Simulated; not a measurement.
# Surface and inner atoms of Zr: density of states

A free-standing slab of Zr with (001) faces, 6 atomic layers thick. Calculated with the PBEsol functional (a plane-wave cutoff of 420 eV and 12 × 12 × 1 k-points). Curves are smoothed (Gaussian, σ = 0.15 eV).

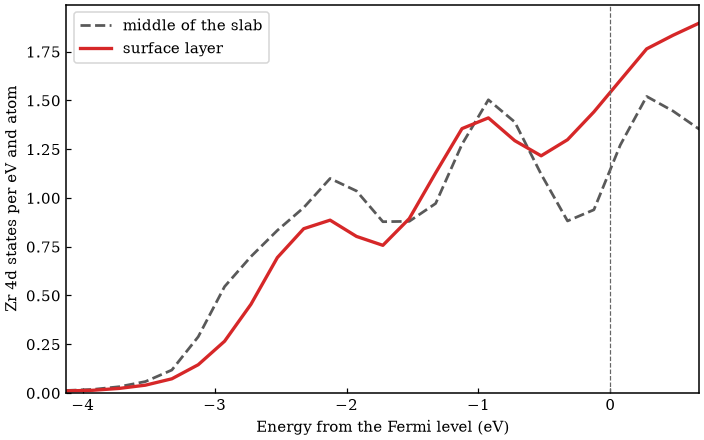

In the range drawn the filled Zr 4d states of a surface atom lie at −1.27 eV on average, those of an atom in the middle of the slab at −1.46 eV. At the Fermi level the surface atom has 1.5 Zr 4d states per eV, the inner one 1.1.

So thin a slab has no true bulk in its middle.

Run time: 25 s on 4 threads of Intel Xeon at 2.50GHz (Skylake/Cascade Lake), shared host (SCF, states at listed k-points and DOS, PBEsol, Zr, 6 atoms, k-mesh 12×12×1, cutoff 420 eV).
